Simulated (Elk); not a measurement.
# KF: which peaks come from the k-mesh?

Carobbiite (KF), space group Fm3̄m (No. 225), with a = 5.344 Å. Two runs with PBEsol in Elk differ in the mesh of k-points alone. The plot shows ε₂, with Lorentzian lines of 0.20 eV full width.

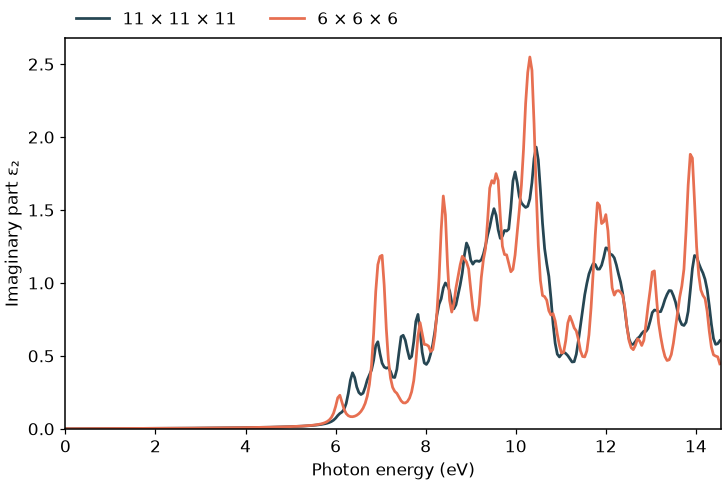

The two curves differ by up to 38 % of the tallest peak. The coarse mesh has peaks at 7.0, 8.4, 10.3 and 13.9 eV where the fine one gives less than two thirds of the height. With few points each transition shows as a line of its own, so such peaks belong largely to the sampling, not to the crystal. The finer curve still shows ripples too, so it isn't settled either. The dielectric constant ε∞ is less sensitive: 2.01 on both meshes.

Unless a measurement is named, the values are calculated.

Measured cost of this study's runs, whether or not they are used above (Elk, PBEsol, LAPW, KF, 2 atoms), all on 4 threads of Arm Neoverse V1, shared host:

| run | k-mesh | wall time |
| --- | --- | --- |
| SCF | 11×11×11 | 7.8 s |
| independent-particle spectrum | 11×11×11 | 1.1 s |
| SCF | 6×6×6 | 3.2 s |
| independent-particle spectrum | 6×6×6 | 0.3 s |

Each time is that of one step. Some steps read the files of earlier runs, which need not all be listed here.
